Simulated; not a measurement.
Geometry relaxation, with input and output: MnSe$_{2}$ (part 1 of 2)

The run: geometry relaxation of MnSe$_{2}$ (3 atoms in the cell). Method and program: DFT PBEsol, scalar-relativistic, plane waves, PAW, spin-polarised.

The structure was made by swapping elements on the sites of another compound; it need not be a known phase. It belongs to a series of runs on one base structure; here: Sn -> Mn on all its sites, cell and atoms relaxed. Figures and captions count atoms from 1; the log counts them from 0 in places.

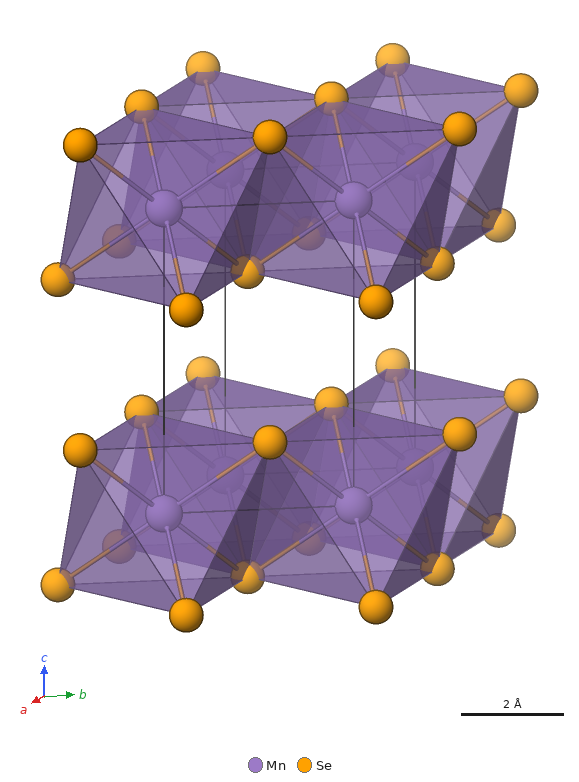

The input geometry (polyhedral view of the cell of the calculation, seen slightly off an axis; polyhedra are completed across the faces of the cell). An atom can appear more than once, as a periodic image.

### Input file
```yaml
crystal:
  lattice:
    - [3.8174487383, 0.0, 0.0]
    - [-1.9087243691, 3.306007585, 0.0]
    - [0.0, 0.0, 6.1546758489]
  atoms:
    - { symbol: Mn, position: [0.0, 0.0, 0.0], spin: 3.99 }
    - { symbol: Se, position: [0.6666666667, 0.3333333333, 0.7421700592], spin: -0.31 }
    - { symbol: Se, position: [0.3333333333, 0.6666666667, 0.2578299408], spin: -0.31 }
basis:
  ecutwfc: 420
kpoints:
  mp_grid: { grid: [6, 6, 4] }
hamiltonian:
  xc: pbesol
scf:
  occupations: { method: gaussian, width: 0.1 }
output:
  forces: true
  stress: true
  eigenvalues: true
  populations: true
magnetization:
  spin_polarized: true
relax:
  adjacent_minimum: "off"
  f_tol: 0.05
  max_steps: 60
  cell: { stress_tol: 0.5 }
```

Run on 1 thread of Arm Neoverse V1, 24 GiB of memory available, shared host.

Command:
```bash
dft run input.yaml --threads 1 --pin off --max-ram 2560MiB --backend cpu --events-out ev --progress --plain --runs-dir out
```

### What the program printed
```
Engine: dft, aarch64-unknown-linux-gnu
Pseudopotentials: kind: paw
Pseudopotential: Mn, paw, valence charge 15, recommended cutoff 420 eV (normal), Mn.paw
Pseudopotential: Se, paw, valence charge 16, recommended cutoff 420 eV (normal), Se.paw
Functional definition: PBEsol
  exchange = pbesol_x
  correlation = pbesol_c
Crystal: 3 atoms, lattice volume = 77.675 Å³
Basis set: ecut = 420 eV, 1521 PW (Γ), exchange–correlation on 54×54×90 points (8 copies of the dense FFT grid, shifted against one another)
Bands: 31, of which v1, the nominal top of the filled ones, is band 24 counted from 1 (23 counted from 0)
Symmetry: 12 space group operations
Space group: P-3m1 (ITA 164), of the structure as read, at distance tolerance 4.3e-5 Å
Magnetic group: BNS 164.85 (UNI 1315), of the structure as read, at distance tolerance 4.3e-5 Å
k-points: 24 of 144
Non-local potential: Mn, projectors of the file, l = 0: 3, l = 1: 2, l = 2: 3, l = 3: 1
Non-local potential: Se, projectors of the file, l = 0: 2, l = 1: 2, l = 2: 3, l = 3: 1
PAW form: soft (Blöchl's): semilocal exchange-correlation on the pseudo side does not see the compensation charge
PAW frozen core: Mn, regenerated for the run's functional, and the local potential with it (the file was generated under x = pbe(κ = 0.804, μ = 0.2195149727645171), c = pbe(β = 0.06672455060314922))
PAW frozen core: Se, regenerated for the run's functional, and the local potential with it (the file was generated under x = pbe(κ = 0.804, μ = 0.2195149727645171), c = pbe(β = 0.06672455060314922))
PAW one-centre angular grid: Mn, 590 points (default); XC on 64 Gauss nodes
PAW one-centre angular grid: Se, 590 points (default); XC on 64 Gauss nodes
Initial density: superposition of atomic densities (chi_scale 0.1, normalization cell, long waves kept (reshape's long-wave potential 0.10 eV rms))
Starting moments: Σ|m| = 4.61 μB on 3 of 3 sites
Initial wavefunctions: pseudopotential atomic-orbital guess
Functional: x = pbesol(κ = 0.804, μ = 0.12345679012345678), c = pbesol(β = 0.046)
SCF iter   1: F=—  HF=-14718.111204 eV  |F-HF|=—  |Δ(HF+E_count)|=         —  Δρ=4.24e-2 (↑4.24e-2 ↓3.44e-2)  dr2=8.56e0  dr2_m=7.97e-2  M=3.205 μB ∫|m|=4.417 μB  β_m=0.30  ethr=3.10e-3  ⟨swp⟩=5.4  Hψ=5434  notcnv=0
Mixer restart at iter 1: flushing history
preconditioner: auto → Kerker (q_TF=auto, 2.509 Å⁻¹)  [metal: Δε(μ)=0.068 eV  Ē_g=8.488 eV  σ=0.100 eV  W_gap=0.36  n_scr=22 (ndim 8)  ℏωp=18.4 eV  f_vac=0.044  D(μ)=1.38/eV (n_scr^D=2)]
spin=Collinear: Kerker preconditioning applied to the charge; magnetization (m = ρ↑ − ρ↓) channel mixes plain (no charge-response kernel on spin).
SCF iter   2: F=—  HF=-14717.920626 eV  |F-HF|=—  |Δ(HF+E_count)|=   1.91e-1  Δρ=2.14e-2 (↑1.89e-2 ↓2.14e-2)  dr2=3.64e0  dr2_m=3.26e-2  M=3.174 μB ∫|m|=4.392 μB  β_m=0.44  ethr=3.10e-3  ⟨swp⟩=3.0  Hψ=2576  notcnv=0  defer=119
SCF iter   3: F=—  HF=-14717.476600 eV  |F-HF|=—  |Δ(HF+E_count)|=   4.44e-1  Δρ=9.93e-3 (↑9.12e-3 ↓9.93e-3)  dr2=9.92e-1  dr2_m=1.24e-2  M=3.107 μB ∫|m|=4.385 μB  β_m=0.60  ethr=3.10e-3  ⟨swp⟩=2.2  Hψ=2044  notcnv=0  defer=120
SCF iter   4: F=—  HF=-14717.247545 eV  |F-HF|=—  |Δ(HF+E_count)|=   2.29e-1  Δρ=7.33e-3 (↑7.33e-3 ↓6.60e-3)  dr2=1.63e-1  dr2_m=5.95e-4  M=3.048 μB ∫|m|=4.416 μB  β_m=0.80  ethr=2.11e-3  ⟨swp⟩=2.5  Hψ=2125  notcnv=0  defer=120
SCF iter   5: F=—  HF=-14717.365438 eV  |F-HF|=—  |Δ(HF+E_count)|=         —  Δρ=3.40e-3 (↑3.40e-3 ↓3.31e-3)  dr2=1.67e-2  dr2_m=6.40e-3  M=3.039 μB ∫|m|=4.562 μB  β_m=0.80  ethr=3.47e-4  ⟨swp⟩=2.4  Hψ=2530  notcnv=0  defer=120
Mixer restart at iter 5: flushing history
SCF iter   6: F=—  HF=-14717.360602 eV  |F-HF|=—  |Δ(HF+E_count)|=   4.84e-3  Δρ=1.19e-3 (↑1.19e-3 ↓1.11e-3)  dr2=7.22e-3  dr2_m=4.85e-4  M=3.038 μB ∫|m|=4.574 μB  β_m=0.81  ethr=3.56e-5  ⟨swp⟩=2.0  Hψ=2827  notcnv=0  defer=120
SCF iter   7: F=—  HF=-14717.359523 eV  |F-HF|=—  |Δ(HF+E_count)|=   1.08e-3  Δρ=7.08e-4 (↑7.08e-4 ↓6.21e-4)  dr2=3.82e-3  dr2_m=1.11e-4  M=3.037 μB ∫|m|=4.583 μB  β_m=0.85  ethr=1.54e-5  ⟨swp⟩=2.0  Hψ=2173  notcnv=0  defer=120
SCF iter   8: F=—  HF=-14717.359174 eV  |F-HF|=—  |Δ(HF+E_count)|=   3.49e-4  Δρ=2.90e-4 (↑2.42e-4 ↓2.90e-4)  dr2=1.20e-3  dr2_m=5.49e-6  M=3.038 μB ∫|m|=4.587 μB  β_m=0.92  ethr=8.13e-6  ⟨swp⟩=3.0  Hψ=2516  notcnv=0  defer=120
SCF iter   9: F=—  HF=-14717.359173 eV  |F-HF|=—  |Δ(HF+E_count)|=   8.77e-7  Δρ=7.40e-4 (↑7.40e-4 ↓3.07e-4)  dr2=6.40e-4  dr2_m=3.43e-5  M=3.037 μB ∫|m|=4.585 μB  β_m=0.73  ethr=2.55e-6  ⟨swp⟩=2.0  Hψ=1838  notcnv=0  defer=120
SCF iter  10: F=—  HF=-14717.359154 eV  |F-HF|=—  |Δ(HF+E_count)|=   1.89e-5  Δρ=1.62e-4 (↑1.03e-4 ↓1.62e-4)  dr2=4.93e-5  dr2_m=1.09e-6  M=3.038 μB ∫|m|=4.588 μB  β_m=0.87  ethr=1.36e-6  ⟨swp⟩=2.0  Hψ=2172  notcnv=0  defer=120
SCF iter  11: F=—  HF=-14717.359192 eV  |F-HF|=—  |Δ(HF+E_count)|=   3.78e-5  Δρ=4.01e-5 (↑4.01e-5 ↓1.90e-5)  dr2=3.96e-6  dr2_m=2.10e-7  M=3.038 μB ∫|m|=4.590 μB  β_m=0.93  ethr=1.05e-7  ⟨swp⟩=2.0  Hψ=1836  notcnv=0  defer=120
SCF iter  12: F=—  HF=-14717.359193 eV  |F-HF|=—  |Δ(HF+E_count)|=   1.26e-6  Δρ=1.12e-5 (↑8.84e-6 ↓1.12e-5)  dr2=5.03e-7  dr2_m=4.46e-9  M=3.038 μB ∫|m|=4.590 μB  β_m=0.97  ethr=8.43e-9  ⟨swp⟩=2.0  Hψ=1791  notcnv=0  defer=120
SCF iter  13: F=—  HF=-14717.359194 eV  |F-HF|=—  |Δ(HF+E_count)|=   5.79e-7  Δρ=8.45e-6 (↑8.45e-6 ↓3.78e-6)  dr2=1.40e-7  dr2_m=5.61e-9  M=3.038 μB ∫|m|=4.589 μB  β_m=0.98  ethr=1.07e-9  ⟨swp⟩=2.0  Hψ=1848  notcnv=0  defer=120
SCF iter  14: F=—  HF=-14717.359194 eV  |F-HF|=—  |Δ(HF+E_count)|=   3.37e-8  Δρ=1.76e-6 (↑1.62e-6 ↓1.76e-6)  dr2=1.35e-8  dr2_m=4.04e-11  M=3.038 μB ∫|m|=4.589 μB  β_m=0.99  ethr=2.98e-10  ⟨swp⟩=2.0  Hψ=1855  notcnv=0  defer=120
SCF iter  15: F=-14717.359194 eV  HF=-14717.359194 eV  |F-HF|=3.20e-9  |Δ(HF+E_count)|=   2.14e-9  Δρ=9.44e-7 (↑9.44e-7 ↓8.43e-7)  dr2=3.52e-9  dr2_m=1.18e-11  M=3.038 μB ∫|m|=4.589 μB  ethr=2.87e-11  ⟨swp⟩=7.6  Hψ=5741  notcnv=0
SCF 1 converged in 15 iterations: F = -14717.359194 eV  dr2 = 3.52e-9
  greatest PAW one-centre occupation: 1.001 electrons in one spin orbital (limit 2), on the Mn atom at site 0 (counted from 0), in its partial waves of l = 1
relax step   1: F+E_penalty+E_count = -14717.35919379 eV  Δ(F+E_penalty+E_count) = +0.000e0 eV  max|allowed force component| = 1.643e0 eV/Å  Δτ_max = 0.0000 Å  P = -12.933 GPa  Ω = 77.675 Å³  (15 SCF iters, dr2 threshold 1.00e-7 eV, accepted)
Crystal: 3 atoms, lattice volume = 67.169 Å³
Basis set: ecut = 420 eV, 1315 PW (Γ), exchange–correlation on 54×54×90 points (8 copies of the dense FFT grid, shifted against one another)
Initial density: handed on by an earlier stage of this run
Starting moments: Σ|m| = 4.61 μB on 3 of 3 sites; this step starts from the density that it was given
Initial wavefunctions: those handed on with the density
iter 1 solved again at ethr=4.05e-4 eV; its pass at ethr=3.10e-3 eV (dr2=1.90e-1 eV) is discarded
SCF iter   1: F=—  HF=-14718.272371 eV  |F-HF|=—  |Δ(HF+E_count)|=         —  Δρ=3.20e-2 (↑3.00e-2 ↓3.20e-2)  dr2=1.91e-1  dr2_m=5.39e-1  M=2.914 μB ∫|m|=3.598 μB  β_m=0.30  ethr=4.05e-4  ⟨swp⟩=1.0  Hψ=7149  notcnv=0
preconditioner: auto → Kerker (q_TF=auto, 2.571 Å⁻¹)  [metal: Δε(μ)=0.052 eV  Ē_g=9.488 eV  σ=0.100 eV  W_gap=0.28  n_scr=22 (ndim 8)  ℏωp=19.7 eV  f_vac=0.090  D(μ)=1.75/eV (n_scr^D=10)]
spin=Collinear: Kerker preconditioning applied to the charge; magnetization (m = ρ↑ − ρ↓) channel mixes plain (no charge-response kernel on spin).
SCF iter   2: F=—  HF=-14718.309808 eV  |F-HF|=—  |Δ(HF+E_count)|=   3.74e-2  Δρ=2.36e-2 (↑2.09e-2 ↓2.36e-2)  dr2=1.39e-1  dr2_m=2.77e-1  M=2.911 μB ∫|m|=3.575 μB  β_m=0.65  ethr=4.05e-4  ⟨swp⟩=2.0  Hψ=1812  notcnv=0
SCF iter   3: F=—  HF=-14718.359374 eV  |F-HF|=—  |Δ(HF+E_count)|=   4.96e-2  Δρ=3.68e-3 (↑3.68e-3 ↓1.77e-3)  dr2=2.21e-2  dr2_m=2.01e-3  M=2.909 μB ∫|m|=3.470 μB  β_m=0.68  ethr=2.96e-4  ⟨swp⟩=2.2  Hψ=2278  notcnv=0
SCF iter   4: F=—  HF=-14718.357112 eV  |F-HF|=—  |Δ(HF+E_count)|=   2.26e-3  Δρ=1.51e-3 (↑1.51e-3 ↓1.12e-3)  dr2=8.87e-3  dr2_m=6.04e-4  M=2.916 μB ∫|m|=3.477 μB  β_m=0.72  ethr=4.71e-5  ⟨swp⟩=2.0  Hψ=2786  notcnv=0  defer=12
SCF iter   5: F=—  HF=-14718.357424 eV  |F-HF|=—  |Δ(HF+E_count)|=   3.13e-4  Δρ=1.45e-3 (↑6.30e-4 ↓1.45e-3)  dr2=3.31e-3  dr2_m=1.62e-4  M=2.927 μB ∫|m|=3.485 μB  β_m=0.86  ethr=1.89e-5  ⟨swp⟩=1.8  Hψ=1559  notcnv=0  defer=11
SCF iter   6: F=—  HF=-14718.358181 eV  |F-HF|=—  |Δ(HF+E_count)|=   7.57e-4  Δρ=3.48e-4 (↑2.66e-4 ↓3.48e-4)  dr2=4.86e-4  dr2_m=1.91e-5  M=2.929 μB ∫|m|=3.498 μB  β_m=0.93  ethr=7.05e-6  ⟨swp⟩=2.0  Hψ=1980  notcnv=0  defer=17
SCF iter   7: F=—  HF=-14718.358181 eV  |F-HF|=—  |Δ(HF+E_count)|=   1.83e-7  Δρ=3.29e-4 (↑3.29e-4 ↓3.03e-4)  dr2=3.50e-4  dr2_m=5.08e-7  M=2.930 μB ∫|m|=3.503 μB  β_m=0.88  ethr=1.03e-6  ⟨swp⟩=2.0  Hψ=2517  notcnv=0  defer=19
SCF iter   8: F=—  HF=-14718.358186 eV  |F-HF|=—  |Δ(HF+E_count)|=   5.17e-6  Δρ=3.03e-4 (↑1.82e-4 ↓3.03e-4)  dr2=2.11e-4  dr2_m=2.99e-6  M=2.930 μB ∫|m|=3.501 μB  β_m=0.94  ethr=7.45e-7  ⟨swp⟩=2.2  Hψ=2505  notcnv=0  defer=19
SCF iter   9: F=—  HF=-14718.358213 eV  |F-HF|=—  |Δ(HF+E_count)|=   2.68e-5  Δρ=3.17e-5 (↑3.17e-5 ↓3.04e-5)  dr2=4.90e-6  dr2_m=4.82e-8  M=2.930 μB ∫|m|=3.500 μB  β_m=0.97  ethr=4.49e-7  ⟨swp⟩=2.0  Hψ=1814  notcnv=0  defer=19
SCF iter  10: F=—  HF=-14718.358216 eV  |F-HF|=—  |Δ(HF+E_count)|=   2.38e-6  Δρ=1.10e-5 (↑1.10e-5 ↓1.08e-5)  dr2=6.01e-7  dr2_m=3.64e-9  M=2.930 μB ∫|m|=3.500 μB  β_m=0.99  ethr=1.04e-8  ⟨swp⟩=2.0  Hψ=1852  notcnv=0  defer=19
SCF iter  11: F=-14718.358216 eV  HF=-14718.358216 eV  |F-HF|=9.41e-9  |Δ(HF+E_count)|=   3.34e-7  Δρ=6.77e-6 (↑6.77e-6 ↓4.14e-6)  dr2=7.36e-8  dr2_m=1.73e-9  M=2.930 μB ∫|m|=3.500 μB  ethr=6.38e-10  ⟨swp⟩=4.1  Hψ=5250  notcnv=0
SCF 2 converged in 11 iterations: F = -14718.358216 eV  dr2 = 7.36e-8
[... from here on the iterations of each SCF are left out, up to the last one ...]
relax step   2: F+E_penalty+E_count = -14718.35821586 eV  Δ(F+E_penalty+E_count) = -9.990e-1 eV  max|allowed force component| = 4.289e-2 eV/Å  Δτ_max = 0.1950 Å  P = -3.902 GPa  Ω = 67.169 Å³  energy of the carried Pulay correction = +1.260e-3 eV  (11 SCF iters, dr2 threshold 3.00e-7 eV, accepted)
Crystal: 3 atoms, lattice volume = 58.649 Å³
Basis set: ecut = 420 eV, 1123 PW (Γ), exchange–correlation on 54×54×90 points (8 copies of the dense FFT grid, shifted against one another)
preconditioner: auto → Kerker (q_TF=auto, 2.629 Å⁻¹)  [metal: Δε(μ)=0.010 eV  Ē_g=9.985 eV  σ=0.100 eV  W_gap=0.06  n_scr=22 (ndim 8)  ℏωp=21.1 eV  f_vac=0.031  D(μ)=2.24/eV (n_scr^D=22)]
spin=Collinear: Kerker preconditioning applied to the charge; magnetization (m = ρ↑ − ρ↓) channel mixes plain (no charge-response kernel on spin).
SCF 3 converged in 11 iterations: F = -14718.491002 eV  dr2 = 7.69e-8
relax step   3: F+E_penalty+E_count = -14718.49100159 eV  Δ(F+E_penalty+E_count) = -1.328e-1 eV  max|allowed force component| = 3.454e-1 eV/Å  Δτ_max = 0.0931 Å  P = +0.710 GPa  Ω = 58.649 Å³  energy of the carried Pulay correction = +2.425e-3 eV  (11 SCF iters, dr2 threshold 3.00e-7 eV, accepted)
Crystal: 3 atoms, lattice volume = 54.340 Å³
Basis set: ecut = 420 eV, 1099 PW (Γ), exchange–correlation on 54×54×90 points (8 copies of the dense FFT grid, shifted against one another)
preconditioner: auto → Kerker (q_TF=auto, 2.663 Å⁻¹)  [metal: Δε(μ)=0.066 eV  Ē_g=10.080 eV  σ=0.100 eV  W_gap=0.36  n_scr=22 (ndim 8)  ℏωp=22.0 eV  f_vac=0.010  D(μ)=1.56/eV (n_scr^D=10)]
spin=Collinear: Kerker preconditioning applied to the charge; magnetization (m = ρ↑ − ρ↓) channel mixes plain (no charge-response kernel on spin).
SCF 4 converged in 11 iterations: F = -14718.479876 eV  dr2 = 2.11e-8
relax step   4: F+E_penalty+E_count = -14718.47987586 eV  Δ(F+E_penalty+E_count) = +1.113e-2 eV  max|allowed force component| = 3.833e-1 eV/Å  Δτ_max = 0.1450 Å  P = +0.535 GPa  Ω = 54.340 Å³  energy of the carried Pulay correction = +3.071e-3 eV  (11 SCF iters, dr2 threshold 3.00e-7 eV, rejected (line search))
Crystal: 3 atoms, lattice volume = 57.658 Å³
preconditioner: auto → Kerker (q_TF=auto, 2.637 Å⁻¹)  [metal: Δε(μ)=0.006 eV  Ē_g=9.926 eV  σ=0.100 eV  W_gap=0.03  n_scr=22 (ndim 8)  ℏωp=21.3 eV  f_vac=0.032  D(μ)=1.54/eV (n_scr^D=8)]
spin=Collinear: Kerker preconditioning applied to the charge; magnetization (m = ρ↑ − ρ↓) channel mixes plain (no charge-response kernel on spin).
SCF 5 converged in 14 iterations: F = -14718.508819 eV  dr2 = 1.04e-12
relax step   5: F+E_penalty+E_count = -14718.50881917 eV  Δ(F+E_penalty+E_count) = -1.782e-2 eV  max|allowed force component| = 3.381e-4 eV/Å  Δτ_max = 0.0527 Å  P = -0.441 GPa  Ω = 57.658 Å³  energy of the carried Pulay correction = +2.570e-3 eV  (14 SCF iters, accepted)
Crystal: 3 atoms, lattice volume = 56.879 Å³
preconditioner: auto → Kerker (q_TF=auto, 2.643 Å⁻¹)  [metal: Δε(μ)=0.035 eV  Ē_g=9.991 eV  σ=0.100 eV  W_gap=0.19  n_scr=22 (ndim 8)  ℏωp=21.5 eV  f_vac=0.024  D(μ)=1.53/eV (n_scr^D=8)]
spin=Collinear: Kerker preconditioning applied to the charge; magnetization (m = ρ↑ − ρ↓) channel mixes plain (no charge-response kernel on spin).
SCF 6 converged in 10 iterations: F = -14718.510536 eV  dr2 = 7.67e-8
relax step   6: F+E_penalty+E_count = -14718.51053621 eV  Δ(F+E_penalty+E_count) = -1.717e-3 eV  max|allowed force component| = 2.134e-2 eV/Å  Δτ_max = 0.0109 Å  P = +0.117 GPa  Ω = 56.879 Å³  energy of the carried Pulay correction = +2.685e-3 eV  (10 SCF iters, dr2 threshold 3.00e-7 eV, accepted)
Basis set: ecut = 420 eV, 1123 PW (Γ), exchange–correlation on 48×48×80 points (8 copies of the dense FFT grid, shifted against one another)
Initial wavefunctions: pseudopotential atomic-orbital guess (no wavefunctions were taken with the density)
iter 1 solved again at ethr=1.69e-7 eV; its pass at ethr=3.10e-3 eV (dr2=7.96e-5 eV) is discarded
```

Run time: the PBEsol cell relaxation behind this (3 atoms in its input) needed 67 s on one thread of Arm Neoverse V1. The machine was shared, so the time is rough. The program was a development build.
